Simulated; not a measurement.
# RuS2 (Pa-3):Mo_Ru, thermodynamic levels from a 24-atom cell

Charge states of Mo_Ru in RuS2 (Pa-3), set against the band edges. Model: a cell of 24 host atoms with 1 Ru taken out and 1 Mo put in.

Program: an electronic-structure code. Level of theory: place-levels on PBEsol runs: charge-transition levels and formation energies with image-charge correction and potential alignment at the atomic sites; PAW set soft_1. Results are calculated unless marked as measured.

### Step 1. Starting point

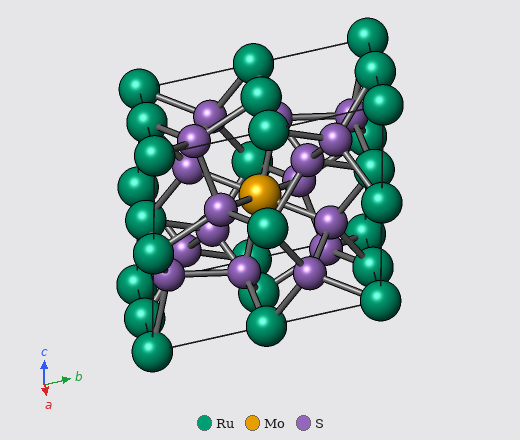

Start, viewed slightly off an axis; ruthenium teal, molybdenum orange, sulfur purple. Bonds to atoms that aren't drawn are left out. Some periodic images of atoms are drawn too.

The cell holds 24 atoms: 7 Ru, 1 Mo and 16 S. Cell: a = 7.892 Å, b = 7.892 Å, c = 7.892 Å, α = 60.0°, β = 60.0°, γ = 60.0°. It derives from RuS2 (space group Pa-3). Nearest the centre at fractional (0.500, 0.500, 0.500): Mo8 at 0.00 Å, S14 at 2.34 Å, S12 at 2.34 Å, S19 at 2.34 Å, S9 at 2.34 Å, S24 at 2.34 Å, S21 at 2.34 Å, S10 at 3.54 Å.

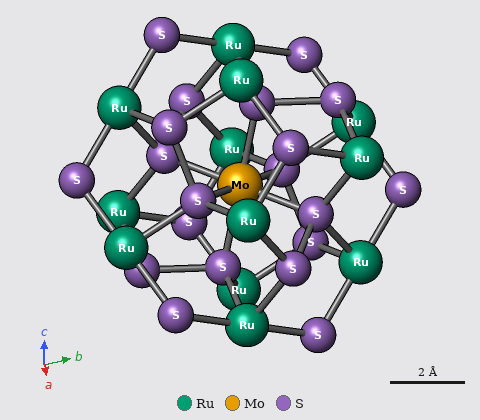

The atoms within 5 Å of the centre.

The host's dielectric constants go in as inputs: 16.58 for the electrons alone, 20.97 with the ions, computed on the host (DFPT, PBEsol).

The cell's shortest repeat is 7.9 Å.

### Step 2. The runs of each charge state

A transition level is the Fermi level at which two charge states cost the same, so each charge needs its own total energy, at its own relaxed structure.

The atoms start from small random displacements, which break the site symmetry. Forces are taken on a 2×2×2 shifted mesh. The cell holds 1 electron more than the neutral one, with a uniform background that keeps it neutral on the whole. The electron count is odd, so at least one spin is unpaired; this run locks the moment at 1 μB.

The sampling was tested on the host first: at the k-points planned (1x1x1 Gamma-centred) its energy lies -0.224 eV an atom from the dense-mesh value, a large miss, so this sampling is coarse for the host.

One state's input; the others differ in charge, spin, start and seed, and in occupations where the table says so.

The input, qm1_M1.relax/input.yaml:

```yaml
crystal:
  lattice:
    - [0.0, 5.58082813, 5.58082813]
    - [5.58082813, 0.0, 5.58082813]
    - [5.58082813, 5.58082813, 0.0]
  atoms:
    - { symbol: Ru, position: [0.0, 0.5, 0.5] }
    - { symbol: Ru, position: [0.5, 0.0, 0.0] }
    - { symbol: Ru, position: [0.0, 0.0, 0.5] }
    - { symbol: Ru, position: [0.5, 0.5, 0.0] }
    - { symbol: Ru, position: [0.0, 0.5, 0.0] }
    - { symbol: Ru, position: [0.5, 0.0, 0.5] }
    - { symbol: Ru, position: [0.0, 0.0, 0.0] }
    - { symbol: Mo, position: [0.5, 0.5, 0.5], spin: 1.0 }
    - { symbol: S, position: [0.30686084, 0.57941747, 0.80686084] }
    - { symbol: S, position: [0.80686084, 0.07941747, 0.30686084] }
    - { symbol: S, position: [0.07941747, 0.30686084, 0.80686084] }
    - { symbol: S, position: [0.57941747, 0.80686084, 0.30686084] }
    - { symbol: S, position: [0.30686084, 0.80686084, 0.07941747] }
    - { symbol: S, position: [0.80686084, 0.30686084, 0.57941747] }
    - { symbol: S, position: [0.30686084, 0.30686084, 0.30686084] }
    - { symbol: S, position: [0.80686084, 0.80686084, 0.80686084] }
    - { symbol: S, position: [0.19313916, 0.19313916, 0.19313916] }
    - { symbol: S, position: [0.69313916, 0.69313916, 0.69313916] }
    - { symbol: S, position: [0.19313916, 0.69313916, 0.42058253] }
    - { symbol: S, position: [0.69313916, 0.19313916, 0.92058253] }
    - { symbol: S, position: [0.42058253, 0.19313916, 0.69313916] }
    - { symbol: S, position: [0.92058253, 0.69313916, 0.19313916] }
    - { symbol: S, position: [0.19313916, 0.92058253, 0.69313916] }
    - { symbol: S, position: [0.69313916, 0.42058253, 0.19313916] }
  host:
    repeats: [1, 1, 1]
    atoms:
      - { symbol: Ru, position: [0.0, 0.5, 0.5] }
      - { symbol: Ru, position: [0.5, 0.0, 0.0] }
      # ... 22 more atoms of the perfect host
total_charge: -1
basis:
  ecutwfc: 420
  xc_grid: 2
hamiltonian:
  xc: pbesol
  pseudopotentials: { kind: paw, paw: { folder: soft_1 }, xc_functional: pbe }
kpoints:
  mp_grid: { grid: [2, 2, 2], shift: [0.5, 0.5, 0.5] }
magnetization:
  spin_polarized: true
  initial_magnetization: 1
  spin_locking: { lock_magnetization: hard }
scf:
  occupations: { method: fixed }
  max_iter: 100
output:
  forces: true
  charged_corrections:
    epsilon: 16.58
    static_epsilon: 20.97
    defect_position: [0.5, 0.5, 0.5]
relax:
  f_tol: 0.02
  max_steps: 80
  random_displacement: { seed: 1282 }
checkpoint:
  write: "../qm1_M1.relax.run"
  compress: false
  write_wavefunctions: true
  write_every: 100000
```

The run is started by

```
$ dft run input.yaml --threads 4 --pin off --max-ram 15073MiB --backend cpu --events-out ev --progress --plain --runs-dir out
```

The energy is taken again at a 3×3×3 Γ-centred mesh, on the same structure.

The run of this state that the levels use, under PBEsol:

The input, qm1_M1.point/input.yaml:

```yaml
crystal:
  checkpoint: "../qm1_M1.relax.run"
  host: checkpoint
total_charge: -1
basis:
  ecutwfc: 420
  xc_grid: 2
hamiltonian:
  xc: pbesol
  pseudopotentials: { kind: paw, paw: { folder: soft_1 }, xc_functional: pbe }
kpoints:
  mp_grid: { grid: [3, 3, 3] }
magnetization:
  spin_polarized: true
  initial_magnetization: 1
  spin_locking: { lock_magnetization: hard }
scf:
  occupations: { method: fermi_dirac, width: 0.01 }
  max_iter: 100
output:
  forces: true
  eigenvalues: true
  charged_corrections:
    epsilon: 16.58
    static_epsilon: 20.97
    defect_position: [0.5, 0.5, 0.5]
  eigenstates: { localisation: true }
  populations: true
  efg: {}
  band_densities: [{ bands: [v1, v1] }, { bands: [c1, c1] }]
  write_density: true
  write_potential: true
  volumetric_format: npy
checkpoint:
  read: "../qm1_M1.relax.run"
  write: "../qm1_M1.point.run"
  compress: false
  write_wavefunctions: false
  write_every: 100000
```

Relaxations under PBEsol at a 2×2×2 shifted mesh; times on 4 threads of Arm Neoverse V1, shared host:

| charge | moment (μB) | occupations | outcome | steps | largest displacement against the far atoms (Å) | time |
| --- | --- | --- | --- | --- | --- | --- |
| −1 | 1 | fixed | converged | 5 | 0.02 | 77 s |
| 0 | 0 | fixed | converged | 5 | 0.03 | 40 s |
| +1 | 1 | fixed | converged | 10 | 0.23 | 5.1 min |
| 0 | 2 | fixed | converged | 9 | 0.07 | 2.9 min |

Single points under PBEsol at a 3×3×3 Γ-centred mesh; times on 4 threads of Arm Neoverse V1, shared host:

| charge | moment (μB) | occupations | outcome | time |
| --- | --- | --- | --- | --- |
| −1 | 1 | fermi-dirac | converged | 30 s |
| 0 | 0 | fermi-dirac | converged | 41 s |
| +1 | 1 | fermi-dirac | converged | 2 min |
| 0 | 2 | fermi-dirac | converged | 2.1 min |

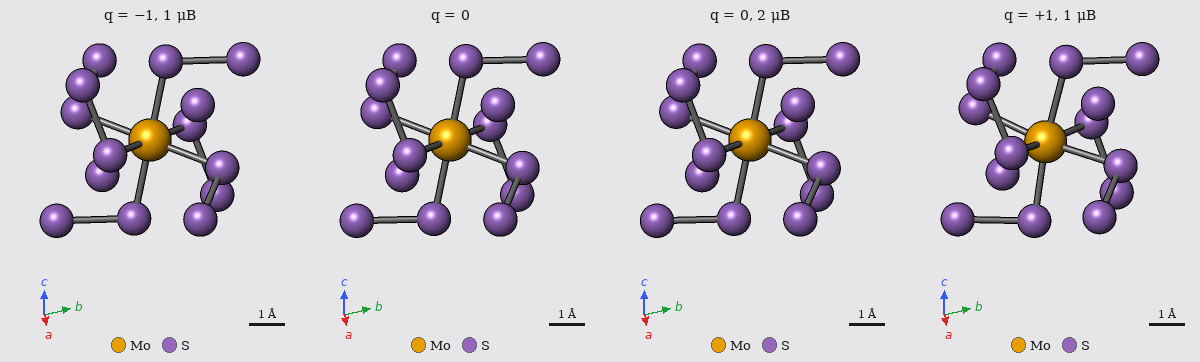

The structures near the centre after relaxation with PBEsol, by charge. Bonds to atoms that aren't drawn are left out.

Distances (Å) from Mo8 to the nearest atoms after relaxation with PBEsol:

| charge | moment (μB) | 1. | 2. | 3. | 4. | 5. | 6. |
| --- | --- | --- | --- | --- | --- | --- | --- |
| −1 | 1 | S 2.36 | S 2.36 | S 2.36 | S 2.36 | S 2.36 | S 2.36 |
| 0 | 0 | S 2.37 | S 2.37 | S 2.37 | S 2.37 | S 2.37 | S 2.37 |
| 0 | 2 | S 2.36 | S 2.37 | S 2.39 | S 2.39 | S 2.40 | S 2.40 |
| +1 | 1 | S 2.33 | S 2.34 | S 2.36 | S 2.40 | S 2.47 | S 2.48 |

### Step 3. place-levels, PBEsol, a 3×3×3 Γ-centred mesh

A charged cell interacts with its images and the background, and its potential has another zero than the host's. place-levels removes the first by a point-charge model, screened by the static dielectric constant since the ions have relaxed around the charge, and the second by comparing potentials at atoms far from the defect.

The host is a run of the defect-free crystal in the same cutoffs, grids and k-points, so that basis and sampling errors cancel in part in the differences. Its band edges come from a run of the primitive cell that searches the zone for them. Chemical potentials are energies per atom of Ru (hcp) and Mo (bcc), run with the same functional and cutoff.

The input, levels.point.yaml:

```yaml
host:
  run: host.point.run
  levels_from: { run: edges.point.run }
states: [qm1_M1.point.run, q0.point.run, qp1_M1.point.run, q0_M2.point.run]
geometry_from:
  qm1_M1.point.run: qm1_M1.relax.run
  q0.point.run: q0.relax.run
  qp1_M1.point.run: qp1_M1.relax.run
  q0_M2.point.run: q0_M2.relax.run
  host.point.run: host.relax.run
chemical_potentials:
  Ru:
    energy: -5816.549489
    dataset: "<sha256 of the dataset>"
  Mo:
    energy: -4897.504667
    dataset: "<sha256 of the dataset>"
epsilon: 16.58
static_epsilon: 20.97
vertical:
  - { from: qm1_M1.point.run, to: qm1_M1.point_neutral.run }
  - { from: qp1_M1.point.run, to: qp1_M1.point_neutral.run }
```

The run is started by

```
$ dft place-levels levels.point.yaml -- --threads 4 --pin off --max-ram 15073MiB
```

Numbers of over 12 decimals in the logs are rounded to 6 here.

What it wrote:

```text
[... repeated set-up lines and file paths are left out, and long positions are rounded to six places ...]
(+1/0) 0.199 eV above the valence edge, 0.279 eV under the conduction edge
(0/-1) 0.511 eV above the valence edge, in the conduction band
formation energy of charge +1: +1.578 eV with the Fermi level at the valence edge
formation energy of charge 0: +1.776 eV with the Fermi level at the valence edge
formation energy of charge -1: +2.287 eV with the Fermi level at the valence edge
vertical -1 to 0: no energy, since no alignment is typed
  the change from vertical[0].from (qm1_M1.point.run) to vertical[0].to (qm1_M1.point_neutral.run): by its potential at epsilon 16.58 it stands at 0.501 0.500 0.499, with an rms radius of about 3.0 Å (1.7 1.7 1.7 Å across the planes of the cell's vectors); [...]
vertical +1 to 0: no energy, since no alignment is typed
  the change from vertical[1].from (qp1_M1.point.run) to vertical[1].to (qp1_M1.point_neutral.run): by its potential at epsilon 16.58 it stands at 0.521 0.430 0.467, with an rms radius of about 3.2 Å (1.8 2.0 1.7 Å across the planes of the cell's vectors); [...]
  edges by pbesol of host.levels_from (edges.point.run), its mesh sampled to repeats of 27.90 Å (the valence edge +0.098 eV and the conduction edge +0.000 eV from those of the host's own run), gap 0.478 eV; the host is sampled to repeats of 23.68 Å
  the defect's cells are sampled to repeats of 23.68 Å, like sampling
  charge +1: -59800.5376 eV with its correction of +0.096 eV, at epsilon 20.97, aligned at sites: -0.0448 eV, mean over 9 atomic sites at or beyond 3.95 Å from the defect at [0.5000, 0.5000, 0.5000], with +0.000000 for the charge's moments and without [...]
  states[2] (qp1_M1.point.run): levels filled in part (TS 0.003 eV): its energy is of no whole electron's
  charge 0: +0.000 eV for its dipole among its images, +0.000 omitted
  states[3] (q0_M2.point.run): levels filled in part (TS 0.003 eV): its energy is of no whole electron's
  charge -1: -59772.7216 eV with its correction of +0.029 eV, at epsilon 20.97, aligned at sites: +0.1116 eV, mean over 9 atomic sites at or beyond 3.95 Å from the defect at [0.5000, 0.5000, 0.5000], with +0.000000 for the charge's moments and without [...]
  states[0] (qm1_M1.point.run): levels filled in part (TS 0.002 eV): its energy is of no whole electron's
  charge 0: states[1] (q0.point.run) stands 0.034 eV higher, with a moment of 0.00 μB against 2.00
  states[1] (q0.point.run): levels filled in part (TS 0.004 eV): its energy is of no whole electron's
  of states[2] (qp1_M1.point.run): it parts from the run at its places by a charge that spreads by about 2 Å along one vector (1.1 Å or more is wide), by its potential at epsilon 16.58, taken for that of held ions (one typed too small widens it), where the [...]
  of states[3] (q0_M2.point.run): its alignment with the host at atomic sites is doubtful: the cell is too small to show whether the defect's potential has decayed: take a larger one
  of states[0] (qm1_M1.point.run): it parts from the run at its places by a charge that spreads by about 1.7 Å along one vector (1.1 Å or more is wide), by its potential at epsilon 16.58, taken for that of held ions (one typed too small widens it), where the [...]
  of states[1] (q0.point.run): its alignment with the host at atomic sites is doubtful: the cell is too small to show whether the defect's potential has decayed: take a larger one; of the run under geometry_from: band_overlap_at_count
  vertical[0].from (qm1_M1.point.run): levels filled in part (TS 0.002 eV): its energy is of no whole electron's
  of vertical[0].from (qm1_M1.point.run): its moments are held at its close (magnetization.spin_locking), by a field of 0.027 eV a Bohr magneton, and its energy and levels are of the state that this holds: a run that lets them go can end lower; [...]
  vertical[0].to (qm1_M1.point_neutral.run): levels filled in part (TS 0.004 eV): its energy is of no whole electron's
  vertical[1].from (qp1_M1.point.run): levels filled in part (TS 0.003 eV): its energy is of no whole electron's
  of vertical[1].from (qp1_M1.point.run): its moments are held at its close (magnetization.spin_locking), by a field of 0.059 eV a Bohr magneton, and its energy and levels are of the state that this holds: a run that lets them go can end lower; [...]
  vertical[1].to (qp1_M1.point_neutral.run): levels filled in part (TS 0.002 eV): its energy is of no whole electron's
```

Elapsed: 0.41 s, on 4 threads of Arm Neoverse V1, shared host.

Under PBEsol the gap is 0.48 eV, (+1/0) 0.20, (0/−1) 0.51 (outside the gap) eV.

Levels between the charges placed, in eV above the valence top:

|  | gap (eV) | (+1/0) | (0/−1) |
| --- | --- | --- | --- |
| PBEsol | 0.48 | 0.20 | 0.51 |

Corrections by state:

| charge | moment (μB) | image terms and alignment (eV) | band filling (eV) | ε used | over the lowest of its charge, as the program ranks them, band filling apart (eV) |
| --- | --- | --- | --- | --- | --- |
| +1 | 1.0 | 0.096 | - | 20.97 | 0.000 |
| 0 | 2.0 | 0.000 | - | - | 0.000 |
| −1 | 1.0 | 0.029 | - | 20.97 | 0.000 |
| 0 | 0.0 | 0.000 | - | - | 0.034 |

The charged structures listed were also run neutral, and place-levels reads from each pair, by the potential or the spins, how wide the charge is by which they differ; that can be the carrier of either run.

| charge | rms radius (Å) | spread where it is widest against the cell (Å) | wide from (Å) | reading |
| --- | --- | --- | --- | --- |
| +1 | 3.2 | 1.98 | 1.12 | wide |
| −1 | 3.0 | 1.73 | 1.12 | wide |

The neutral runs of these pairs need not share the spin of the lowest neutral state, and very wide values only mean spread over the cell.

From the program's caveats on the states, each cut to its opening words:

- charge +1 (1 μB): it parts from the run at its places by a charge that spreads by about 2 Å along one vector (1.1 Å or more is wide), by its potential at epsilon 16.58, taken [...]
- charge +1 (1 μB), 0 (2 μB), −1 (1 μB), 0: its alignment with the host at atomic sites is doubtful: the cell is too small to show whether the defect's potential has decayed: take a larger one
- charge +1 (1 μB): its moments are held at its close (magnetization.spin_locking), by a field of 0.059 eV a Bohr magneton, and its energy and levels are of the state that this [...]
- charge −1 (1 μB): it parts from the run at its places by a charge that spreads by about 1.7 Å along one vector (1.1 Å or more is wide), by its potential at epsilon 16.58, taken [...]
- charge −1 (1 μB): its moments are held at its close (magnetization.spin_locking), by a field of 0.027 eV a Bohr magneton, and its energy and levels are of the state that this [...]

Chemical potentials of the elements' reference phases, run alike. Formation energy by charge state (elemental references; gap 0.48 eV):

| charge | at valence top (eV) | at conduction bottom (eV) | correction included (eV) |
| --- | --- | --- | --- |
| +1 | 1.58 | 2.06 | 0.10 |
| 0 | 1.78 | 1.78 | 0.00 |
| −1 | 2.29 | 1.81 | 0.03 |

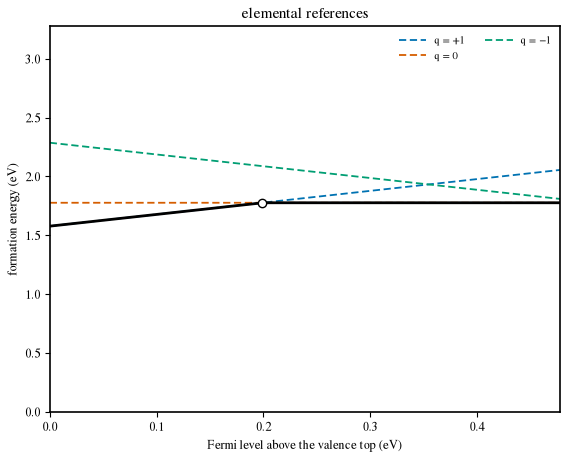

Formation energy against Fermi level; the thick line follows the lowest charge state and circles mark the transition levels.

### Step 4. The same at the relaxations' own k-points

The relaxations' own energies give the levels at their sampling, for comparison.

The input, levels.relax_mesh.yaml:

```yaml
host:
  run: host.relax.run
  levels_from: { run: edges.relax.run }
states: [qm1_M1.relax.run, q0.relax.run, qp1_M1.relax.run, q0_M2.relax.run]
chemical_potentials:
  Ru:
    energy: -5816.549489
    dataset: "<sha256 of the dataset>"
  Mo:
    energy: -4897.504667
    dataset: "<sha256 of the dataset>"
```

The run is started by

```
$ dft place-levels levels.relax_mesh.yaml -- --threads 4 --pin off --max-ram 15073MiB
```

What it wrote:

```text
(+1/0) 0.201 eV above the valence edge, 0.277 eV under the conduction edge
(0/-1) 0.516 eV above the valence edge, in the conduction band
formation energy of charge +1: +1.583 eV with the Fermi level at the valence edge
formation energy of charge 0: +1.784 eV with the Fermi level at the valence edge
formation energy of charge -1: +2.299 eV with the Fermi level at the valence edge
  edges by pbesol of host.levels_from (edges.relax.run), its mesh sampled to repeats of 27.90 Å (the valence edge +0.098 eV and the conduction edge -0.543 eV from those of the host's own run), gap 0.478 eV; the host is sampled to repeats of 15.78 Å
[... the lines on each state left out ...]
```

Run time: 0.15 s. Hardware: 4 threads.

Levels between neighbouring charges, in eV above the valence top:

|  | gap (eV) | (+1/0) | (0/−1) |
| --- | --- | --- | --- |
| a 2×2×2 shifted mesh | 0.48 | 0.20 | 0.52 |
| a 3×3×3 Γ-centred mesh | 0.48 | 0.20 | 0.51 |

Going from a 2×2×2 shifted mesh to a 3×3×3 Γ-centred mesh moves the levels that carry no band-filling term by up to 0.01 eV and formation energies against the elements by up to 0.01 eV.

### Step 5. Placing the levels, PBEsol, k-mesh 1x1x1 Gamma

The energy is taken again at the zone centre alone, on the same structure.

The input, qm1_M1.s0/input.yaml:

```yaml
crystal:
  checkpoint: "../qm1_M1.relax.run"
  host: checkpoint
total_charge: -1
basis:
  ecutwfc: 420
  xc_grid: 2
hamiltonian:
  xc: pbesol
  pseudopotentials: { kind: paw, paw: { folder: soft_1 }, xc_functional: pbe }
kpoints:
  mp_grid: { grid: [1, 1, 1] }
magnetization:
  spin_polarized: true
  initial_magnetization: 1
  spin_locking: { lock_magnetization: hard }
scf:
  occupations: { method: fermi_dirac, width: 0.01 }
  max_iter: 100
output:
  forces: true
  eigenvalues: true
  charged_corrections:
    epsilon: 16.58
    static_epsilon: 20.97
    defect_position: [0.5, 0.5, 0.5]
checkpoint:
  read: "../qm1_M1.relax.run"
  write: "../qm1_M1.s0.run"
  compress: false
  write_wavefunctions: false
  write_every: 100000
```

The job ended after 6.8 s (4 threads; peak memory 0.66 GiB).

The input, levels.s0.yaml:

```yaml
host:
  run: host.s0.run
  levels_from: { run: edges.s0.run }
states: [qm1_M1.s0.run, q0.s0.run, qp1_M1.s0.run, q0_M2.s0.run]
geometry_from:
  qm1_M1.s0.run: qm1_M1.relax.run
  q0.s0.run: q0.relax.run
  qp1_M1.s0.run: qp1_M1.relax.run
  q0_M2.s0.run: q0_M2.relax.run
  host.s0.run: host.relax.run
chemical_potentials:
  Ru:
    energy: -5816.549489
    dataset: "<sha256 of the dataset>"
  Mo:
    energy: -4897.504667
    dataset: "<sha256 of the dataset>"
```

The run is started by

```
$ dft place-levels levels.s0.yaml -- --threads 4 --pin off --max-ram 15073MiB
```

What it wrote:

```text
(+1/0) 0.310 eV beneath the valence edge, in the valence band
(0/-1) 0.463 eV above the valence edge, 0.015 eV under the conduction edge
formation energy of charge +1: +2.411 eV with the Fermi level at the valence edge
formation energy of charge 0: +2.101 eV with the Fermi level at the valence edge
formation energy of charge -1: +2.563 eV with the Fermi level at the valence edge
  edges by pbesol of host.levels_from (edges.s0.run), its mesh sampled to repeats of 27.90 Å (the valence edge +0.338 eV and the conduction edge +0.059 eV from those of the host's own run), gap 0.478 eV; the host is sampled to repeats of 7.89 Å
[... the lines on each state left out ...]
```

It took 0.26 s on 4 threads.

Under PBEsol the gap is 0.48 eV, (+1/0) -0.31 (outside the gap), (0/−1) 0.46 eV.

(Part 1 of 2 ends here.)

[Logs are printed without paths, hosts, clocks, repeated set-up lines and the standing remarks that a program may print on its own settings, such as how far it seeks lower states.]

[Hosts, paths, dates, database ids (printed as entryN), source tags and the programs' standing remarks are cut or masked in the printed files.]

[Where a table of states has a column of steps, it counts the stored structures, which are thinned; the runs took as many ionic steps or more.]

[A defect's name tells the site on which it was built; relaxed atoms can leave that site.]

[For some hosts the program warned that the k-mesh of the response run may be too coarse for force constants and the static dielectric constant; such warnings are not shown here.]
